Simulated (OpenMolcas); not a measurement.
# V²⁺ among point charges: CASSCF levels and susceptibility

How does a field of 6 point charges split the states of V²⁺, and what χT follows?

The numbers are computed with OpenMolcas 26.06 (state-averaged CASSCF, spin-orbit coupling by RASSI with atomic mean-field integrals), except any that are marked as measured or tabulated.

1 further run of the same task is left out (it didn't finish).

**1. The system**

- Species: V²⁺ (vanadium, Z = 23, 21 electrons)
- Basis: ANO-RCC-VDZP [5s4p2d1f], 34 functions
- Scalar Hamiltonian: DKH2, point nucleus
- Inactive shells: 1s 2s 2p 3s 3p
- Active space: 3 electrons in 5 orbitals (3d)
- Some configurations of this space: 3d³
- Orbitals: optimised for each spin and parity, averaged over all roots

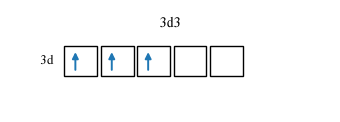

Outer shells as boxes.

The ion sits among 6 point charges of -2 e arranged as an octahedron (Oh), 1.82 Å from the ion. The active orbitals were held to one l.

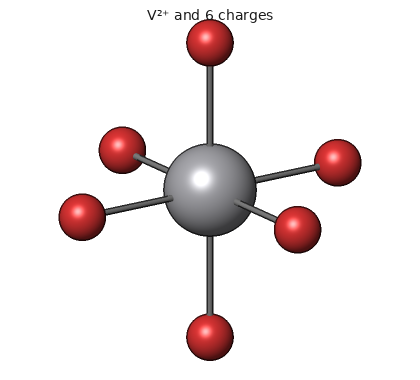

The ion and the point charges (red).

Each step is its own input file, run in one work folder so that later steps find the files of earlier ones. Labels, J, g values, rates, χT and fits are worked out afterwards by a script from the matrices that RASSI stores. The input lists half of the charges; inversion (Group=XYZ) makes the rest.

**2. One- and two-electron integrals**

Input file a.inp:

```
&GATEWAY
Coord
1

V 0.0 0.0 0.0
Basis=ANO-RCC-VDZP
Group=XYZ
NoMove
AngMom=0.0 0.0 0.0
AMFI
XField
3 Angstrom 0
1.820000 0.000000 0.000000 -2.000000
0.000000 1.820000 0.000000 -2.000000
0.000000 0.000000 1.820000 -2.000000
&SEWARD
```

Launch:

```bash
OMP_NUM_THREADS=1 MOLCAS_MEM=1689 MOLCAS_PROJECT=a pymolcas a.inp > a.log
```

Standard output:

```text
Basis set label: V.ANO-RCC...5S4P2D1F.

      Electronic valence basis set:
      ------------------
      Associated Effective Charge  23.000000 au
      Associated Actual Charge     23.000000 au
      Nuclear Model: Point charge

      Shell  nPrim  nBasis  Cartesian Spherical Contaminant
         s      21       5        X
         p      15       4        X
         d      10       2                 X
         f       6       1                 X
                  Relativistic Douglas-Kroll-Hess integrals:
                    - DKH order of Hamiltonian: 2
                    - DKH order of Properties : 0
                  Atomic mean-field integrals
```

**3. CASSCF: quartets of even parity, 10 roots**

Input file a.inp:

```
&RASSCF
FileOrb=start.orb
Symmetry=1
Spin=4
nActEl=3 0 0
Inactive=3 6
Ras2=5 0
CIRoot=10 10 1
SDav=10
CIMx=300
Iter=120 100
PrWF=0.3
OrbListing=Nothing
MaxOrb=0
SupSym
1
10 4 5 6 7 8 11 12 13 14 15
0
>>> COPY $Project.JobIph JOB001
```

Launch:

```bash
OMP_NUM_THREADS=1 MOLCAS_MEM=1689 MOLCAS_PROJECT=a pymolcas a.inp > a.log
```

start.orb holds the contracted functions of the basis, ordered by shell, or the orbitals of the step before.

Standard output (excerpt; [...] marks lines left out):

```text
[...]
      Number of active orbitals                  5
[...]
      Spin quantum number                      1.5
[...]
      Active orbitals                            5   0
[...]
      Number of CSFs                            10
      Number of root(s) required                10
[...]
      Convergence after  9 iterations
[...]
      Natural orbitals and occupation numbers for root  1
      sym 1:   1.000000   1.000000  -0.000000   1.000000  -0.000000
      Natural orbitals and occupation numbers for root  2
      sym 1:   1.000000   0.054845   0.945155   0.945155   0.054845
      Natural orbitals and occupation numbers for root  3
      sym 1:   0.986590   1.000000   0.013410   0.986590   0.013410
::    RASSCF root number  1 Total energy:   -954.51017874
::    RASSCF root number  2 Total energy:   -954.45520403
::    RASSCF root number  3 Total energy:   -954.45520403
[...]
::    RASSCF root number  7 Total energy:   -954.41810282
::    RASSCF root number  8 Total energy:   -954.36203585
::    RASSCF root number  9 Total energy:   -954.36203585
::    RASSCF root number 10 Total energy:   -954.36203585
```

**4. CASSCF: doublets of even parity, 40 roots**

Input file a.inp:

```
&RASSCF
FileOrb=start.orb
Symmetry=1
Spin=2
nActEl=3 0 0
Inactive=3 6
Ras2=5 0
CIRoot=40 40 1
SDav=40
CIMx=300
Iter=120 100
PrWF=0.3
OrbListing=Nothing
MaxOrb=0
SupSym
1
10 4 5 6 7 8 11 12 13 14 15
0
>>> COPY $Project.JobIph JOB002
```

Standard output (excerpt; [...] marks lines left out):

```text
[...]
      Number of active orbitals                  5
[...]
      Spin quantum number                      0.5
[...]
      Active orbitals                            5   0
[...]
      Number of CSFs                            40
      Number of root(s) required                40
[...]
      Convergence after  8 iterations
[...]
      Natural orbitals and occupation numbers for root  1
      sym 1:   1.001780   0.990937   0.007607   0.960090   0.039585
      Natural orbitals and occupation numbers for root  2
      sym 1:   0.039585   0.977601   0.966758   1.008448   0.007607
      Natural orbitals and occupation numbers for root  3
      sym 1:   0.021333   0.987564   0.972821   1.002938   0.015343
::    RASSCF root number  1 Total energy:   -954.44358505
::    RASSCF root number  2 Total energy:   -954.44358505
::    RASSCF root number  3 Total energy:   -954.43989676
[...]
::    RASSCF root number 27 Total energy:   -954.31189566
::    RASSCF root number 28 Total energy:   -954.29303198
::    RASSCF root number 29 Total energy:   -954.29303198
::    RASSCF root number 30 Total energy:   -954.29303198
```

**5. RASSI: spin-orbit coupling between the states**

Input file a.inp:

```
&RASSI
NrOfJobIphs=2 10 40
1 2 3 4 5 6 7 8 9 10
1 2 3 4 5 6 7 8 9 10 11 12 13 14 15 16 17 18 19 20 21 22 23 24 25 26 27
28 29 30 31 32 33 34 35 36 37 38 39 40
IphNames
JOB001
JOB002
EJob
SpinOrbit
DIPRint=1.0
SOCoupling=1000.0
Subsets=2
Property=9
'ANGMOM' 1 'ANGMOM' 2 'ANGMOM' 3 'MLTPL  1' 1 'MLTPL  1' 2 'MLTPL  1' 3
'AMFI' 1 'AMFI' 2 'AMFI' 3
SOProperty=3
'ANGMOM' 1 'ANGMOM' 2 'ANGMOM' 3
```

Standard output:

```text
SPIN-FREE ENERGIES:
  (Shifted by EMIN (a.u.) =       -954.5101787393)

 SF State       Relative EMIN(au)   Rel lowest level(eV)    D:o, cm**(-1)      L_eff

     1             0.0000000000        0.0000000000              0.0000         2.9
     2             0.0549747095        1.4959380535          12065.5541         2.9
     3             0.0549747095        1.4959380535          12065.5541         2.9
     4             0.0549747095        1.4959380535          12065.5541         2.9
    11             0.0665936920        1.8121066753          14615.6260         3.8
    12             0.0665936920        1.8121066753          14615.6260         3.8
    13             0.0702819839        1.9124702101          15425.1125         3.9
    14             0.0702819839        1.9124702101          15425.1125         3.9
    15             0.0702819839        1.9124702101          15425.1125         3.9
     5             0.0920759239        2.5055135286          20208.3295         2.4
     6             0.0920759239        2.5055135286          20208.3295         2.4
     7             0.0920759239        2.5055135286          20208.3295         2.4
    16             0.0953525634        2.5946754311          20927.4687         3.5
    17             0.0953525634        2.5946754311          20927.4687         3.5
    18             0.0953525634        2.5946754311          20927.4687         3.5
    19             0.1100152603        2.9936677407          24145.5587         3.9
    20             0.1259774645        3.4280214444          27648.8576         3.9
    21             0.1259774645        3.4280214444          27648.8576         3.9
    22             0.1259774645        3.4280214444          27648.8576         3.9
    23             0.1280790782        3.4852092665          28110.1085         4.3
    24             0.1280790782        3.4852092665          28110.1085         4.3
    25             0.1280790782        3.4852092665          28110.1085         4.3
    26             0.1316427830        3.5821826159          28892.2513         3.7
    27             0.1316427830        3.5821826159          28892.2513         3.7
    10             0.1481428866        4.0311733064          32513.6054         1.8
     8             0.1481428866        4.0311733064          32513.6054         1.8
     9             0.1481428866        4.0311733064          32513.6054         1.8
    28             0.1569083075        4.2696925608          34437.3929         3.5
    29             0.1569083075        4.2696925608          34437.3929         3.5
    30             0.1569083075        4.2696925608          34437.3929         3.5
    31             0.1831962674        4.9850243917          40206.9333         2.7
    32             0.1831962674        4.9850243917          40206.9333         2.7
    33             0.1831962674        4.9850243917          40206.9333         2.7
    34             0.1891018282        5.1457228868          41503.0540         3.0
    35             0.1982830812        5.3955575081          43518.1061         4.6
    36             0.1982830812        5.3955575081          43518.1061         4.6
    37             0.1982830812        5.3955575081          43518.1061         4.6
    38             0.2171467566        5.9088642665          47658.2044         3.5
    39             0.2171467566        5.9088642665          47658.2044         3.5
    40             0.2171467566        5.9088642665          47658.2044         3.5
Eigenvalues of complex Hamiltonian:
   -----------------------------------
  (Shifted by EMIN (a.u.) =       -954.5101787393)

 SO State       Relative EMIN(au)   Rel lowest level(eV)    D:o, cm**(-1)     J-value

     1            -0.0000284253        0.0000000000              0.0000         2.6
     2            -0.0000284253        0.0000000000              0.0000         2.8
     3            -0.0000284253        0.0000000000              0.0000         2.8
     4            -0.0000284253        0.0000000000              0.0000         2.6
     5             0.0547026422        1.4893082152          12012.0808         2.4
     6             0.0547026422        1.4893082152          12012.0808         2.4
     7             0.0548493879        1.4933013712          12044.2878         2.5
     8             0.0548493879        1.4933013712          12044.2878         2.5
     9             0.0548493879        1.4933013712          12044.2878         2.7
    10             0.0548493879        1.4933013712          12044.2878         2.7
    11             0.0550391503        1.4984650692          12085.9359         3.1
    12             0.0550391503        1.4984650692          12085.9359         2.6
    13             0.0550391503        1.4984650692          12085.9359         2.9
    14             0.0550391503        1.4984650692          12085.9359         2.8
    15             0.0551059312        1.5002822697          12100.5926         2.9
    16             0.0551059312        1.5002822697          12100.5926         2.9
    17             0.0666318377        1.8139181624          14630.2366         2.9
    18             0.0666318377        1.8139181624          14630.2366         2.9
    19             0.0666318377        1.8139181624          14630.2366         3.3
    20             0.0666318377        1.8139181624          14630.2366         3.3
    21             0.0701519233        1.9097045717          15402.8061         3.1
    22             0.0701519233        1.9097045717          15402.8061         3.1
    23             0.0701519233        1.9097045717          15402.8061         3.5
    24             0.0701519233        1.9097045717          15402.8061         3.5
    25             0.0704591144        1.9180636670          15470.2268         3.0
    26             0.0704591144        1.9180636670          15470.2268         3.0
    27             0.0916381416        2.4943743556          20118.4860         2.2
    28             0.0916381416        2.4943743556          20118.4860         2.2
    29             0.0917420655        2.4972022710          20141.2946         2.1
    30             0.0917420655        2.4972022710          20141.2946         2.3
    31             0.0917420655        2.4972022710          20141.2946         2.1
    32             0.0917420655        2.4972022710          20141.2946         2.3
    33             0.0922573989        2.5112252065          20254.3972         2.7
    34             0.0922573989        2.5112252065          20254.3972         2.3
    35             0.0922573989        2.5112252065          20254.3972         2.7
    36             0.0922573989        2.5112252065          20254.3972         2.3
    37             0.0924671977        2.5169341215          20300.4427         2.7
    38             0.0924671977        2.5169341215          20300.4427         2.7
    39             0.0953029987        2.5941001992          20922.8291         2.7
    40             0.0953029987        2.5941001992          20922.8291         2.7
    41             0.0953029987        2.5941001992          20922.8291         2.7
Weights of the five most important spin-orbit-free states for each spin-orbit state.

 SO State  Total energy (au)           Spin-free states, spin, and weights
 -------------------------------------------------------------------------------------------------------
    1        -0.000028       1 1.5  0.9996    4 1.5  0.0002    3 1.5  0.0001    2 1.5  0.0000   18 0.5  0.0000
    2        -0.000028       1 1.5  0.9996    2 1.5  0.0002    3 1.5  0.0001    4 1.5  0.0000   17 0.5  0.0000
    3        -0.000028       1 1.5  0.9996    2 1.5  0.0002    3 1.5  0.0001   17 0.5  0.0000    4 1.5  0.0000
    4        -0.000028       1 1.5  0.9996    4 1.5  0.0002    3 1.5  0.0001    2 1.5  0.0001   18 0.5  0.0000
    5         0.054703       3 1.5  0.3333    2 1.5  0.3333    4 1.5  0.3333    5 1.5  0.0000    7 1.5  0.0000
    6         0.054703       3 1.5  0.3333    2 1.5  0.3333    4 1.5  0.3333    7 1.5  0.0000    5 1.5  0.0000
    7         0.054849       4 1.5  0.5297    3 1.5  0.2372    2 1.5  0.2310   12 0.5  0.0010    1 1.5  0.0003
    8         0.054849       4 1.5  0.5057    2 1.5  0.2533    3 1.5  0.2390   12 0.5  0.0010    1 1.5  0.0003
    9         0.054849       2 1.5  0.4343    3 1.5  0.4281    4 1.5  0.1355   11 0.5  0.0010    1 1.5  0.0003
   10         0.054849       3 1.5  0.4263    2 1.5  0.4120    4 1.5  0.1596   11 0.5  0.0010    1 1.5  0.0003
   11         0.055039       4 1.5  0.5189    2 1.5  0.2514    3 1.5  0.2238   11 0.5  0.0043   12 0.5  0.0007
   12         0.055039       3 1.5  0.4690    2 1.5  0.3778    4 1.5  0.1473   12 0.5  0.0046   11 0.5  0.0004
```

These steps: 8.5 s of run time, 1 thread, shared host.

States without spin-orbit coupling:

```tsv
state	degeneracy	E (cm-1)	free-ion L (%)
4A2	1	0	F (100)
4T2	3	12066	F (100)
2E	2	14616	G (62)
2T1	3	15425	G (42)
4T1	3	20208	F (65)
2T2	3	20927	D (49)
2A1	1	24146	G (100)
2T1	3	27649	H (50)
2T2	3	28110	G (57)
2E	2	28892	H (51)
4T1	3	32514	P (65)
2T1	3	34437	H (41)
2T2	3	40207	F (61)
2A2	1	41503	F (100)
2T1	3	43518	H (67)
2T2	3	47658	D (30)
2E	2	49655	D (71)
2T1	3	53674	F (70)
2E	2	72840	D (62)
2T2	3	73247	D (82)
```

With spin-orbit coupling:

```json
{"E (cm-1)": "0.0", "Degeneracy": "4", "Label": "Γ8", "2S+1": "4", "g": ""}
{"E (cm-1)": "12012", "Degeneracy": "2", "Label": "Γ7", "2S+1": "4", "g": "2.96 2.96 2.96"}
{"E (cm-1)": "12044", "Degeneracy": "4", "Label": "Γ8", "2S+1": "4", "g": ""}
{"E (cm-1)": "12086", "Degeneracy": "4", "Label": "Γ8", "2S+1": "4", "g": ""}
{"E (cm-1)": "12101", "Degeneracy": "2", "Label": "Γ6", "2S+1": "4", "g": "2.37 2.37 2.37"}
{"E (cm-1)": "14630", "Degeneracy": "4", "Label": "Γ8", "2S+1": "2", "g": ""}
{"E (cm-1)": "15403", "Degeneracy": "4", "Label": "Γ8", "2S+1": "2", "g": ""}
{"E (cm-1)": "15470", "Degeneracy": "2", "Label": "Γ6", "2S+1": "2", "g": "0.63 0.63 0.63"}
{"E (cm-1)": "20118", "Degeneracy": "2", "Label": "Γ7", "2S+1": "4", "g": "1.57 1.57 1.57"}
{"E (cm-1)": "20141", "Degeneracy": "4", "Label": "Γ8", "2S+1": "4", "g": ""}
{"E (cm-1)": "20254", "Degeneracy": "4", "Label": "Γ8", "2S+1": "4", "g": ""}
{"E (cm-1)": "20300", "Degeneracy": "2", "Label": "Γ6", "2S+1": "4", "g": "3.74 3.74 3.74"}
{"E (cm-1)": "20923", "Degeneracy": "4", "Label": "Γ8", "2S+1": "2", "g": ""}
{"E (cm-1)": "21046", "Degeneracy": "2", "Label": "Γ7", "2S+1": "2", "g": "1.90 1.90 1.90"}
{"E (cm-1)": "24159", "Degeneracy": "2", "Label": "Γ6", "2S+1": "2", "g": "2.12 2.12 2.12"}
{"E (cm-1)": "27572", "Degeneracy": "2", "Label": "Γ6", "2S+1": "2", "g": "0.50 0.50 0.50"}
{"E (cm-1)": "27689", "Degeneracy": "4", "Label": "Γ8", "2S+1": "2", "g": ""}
{"E (cm-1)": "28094", "Degeneracy": "2", "Label": "Γ7", "2S+1": "2", "g": "0.09 0.09 0.09"}
{"E (cm-1)": "28121", "Degeneracy": "4", "Label": "Γ8", "2S+1": "2", "g": ""}
{"E (cm-1)": "28900", "Degeneracy": "4", "Label": "Γ8", "2S+1": "2", "g": ""}
{"E (cm-1)": "32486", "Degeneracy": "2", "Label": "Γ6", "2S+1": "4", "g": "3.29 3.29 3.29"}
{"E (cm-1)": "32498", "Degeneracy": "4", "Label": "Γ8", "2S+1": "4", "g": ""}
{"E (cm-1)": "32540", "Degeneracy": "2", "Label": "Γ7", "2S+1": "4", "g": "2.07 2.07 2.07"}
{"E (cm-1)": "32546", "Degeneracy": "4", "Label": "Γ8", "2S+1": "4", "g": ""}
```

Principal g values are given for doublets only; a zero marks a field direction without first-order Zeeman splitting.

Powder χT (cm³ K/mol): 1.81 at 2 K, 1.81 at 5 K, 1.81 at 10 K, 1.82 at 20 K, 1.82 at 50 K, 1.83 at 100 K, 1.84 at 150 K, 1.84 at 200 K, 1.85 at 250 K, 1.86 at 300 K.

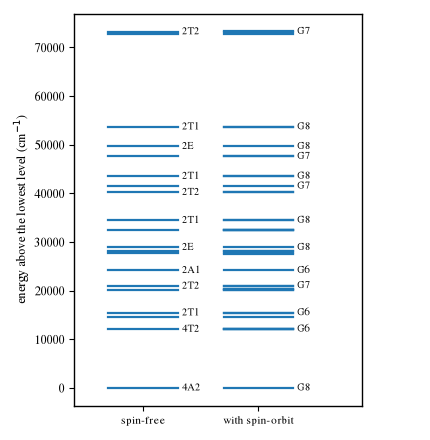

The states in the field without (left) and with (right) spin-orbit coupling.

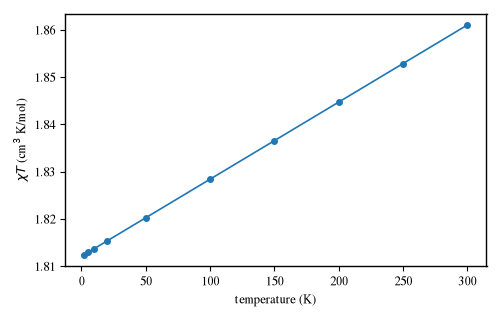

χT against temperature.

Orbitals of the lowest block (energies include the constant potential of the surroundings):

```tsv
shell	space	energy (hartree)	mean occupation	⟨r²⟩ (bohr²)
1s	inactive	-200.0906	2.000	0.00589
2s	inactive	-21.3827	2.000	0.111
2p	inactive	-17.2907	6.000	0.0916
3s	inactive	-0.4204	2.000	1.04
3p	inactive	0.7783	6.000	1.21
3d	RAS2		3.000	2.73
```

**6. Summary of results**

| quantity | value |
| --- | --- |
| method | CASSCF |
| spin-free ground state | 4A2, 1-fold in its orbital part |
| first state of the same spin within the active space | 4T2 at 12100 cm⁻¹ |
| lowest level | 4-fold Γ8 |
| next level | 12012.1 cm⁻¹ |
| χT at 300 K | 1.86 cm³ K/mol |
| effective moment at 300 K | 3.86 μB |

**Reading.** The spin-free ground state (4A2) comes to 100 % from free-ion F terms and keeps the highest spin of the shell. χT at 300 K is 1.86, against 1.88 cm³ K/mol for the spin alone; near agreement at one temperature doesn't show that the orbital moment is quenched. The field of point charges can differ much from that of real complexes. Point charges carry no covalency, so the field is a model and not that of real ligands.

A run of the OpenMolcas calculation behind this took 11 s of wall time on one thread (processor not recorded).
